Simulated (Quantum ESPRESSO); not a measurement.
# The crystal structure of FeCO₃

Siderite (FeCO₃) (space group R3̄c, No. 167), with a = 4.660 Å and c = 14.958 Å. The picture shows the structure after relaxing cell and atoms with PBEsol in Quantum ESPRESSO.

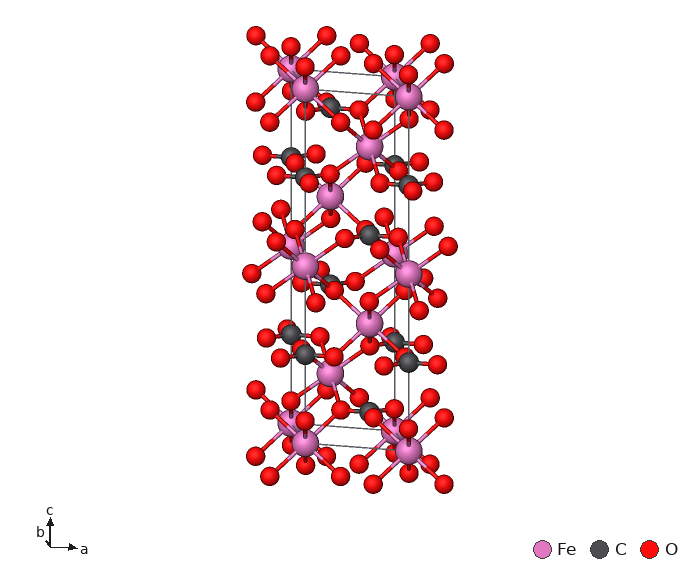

The frame is the conventional cell. Atoms beyond the cell are drawn where they complete the neighbours of those inside.

Each Fe has six O neighbours, 2.11 Å away, at the corners of an octahedron. Around each C lie three O, in a flat triangle, 1.29 Å away. The FeO₆ octahedra share corners with one another. Each O is bound to one C and two Fe. Taken together, the bonds run through the whole crystal in three dimensions.

With 6 formula units in a cell of 281.3 Å³ the density is 4.10 g/cm³.

Run time: 14 min on 4 MPI ranks of Arm Neoverse V2, shared host (Quantum ESPRESSO's pw.x, cell relaxation, PBEsol, spin-polarised, FeCO3, 10 atoms, k-mesh 6×6×6, cutoff 612.3 eV).

[This study's Quantum ESPRESSO runs used version 7.5.]
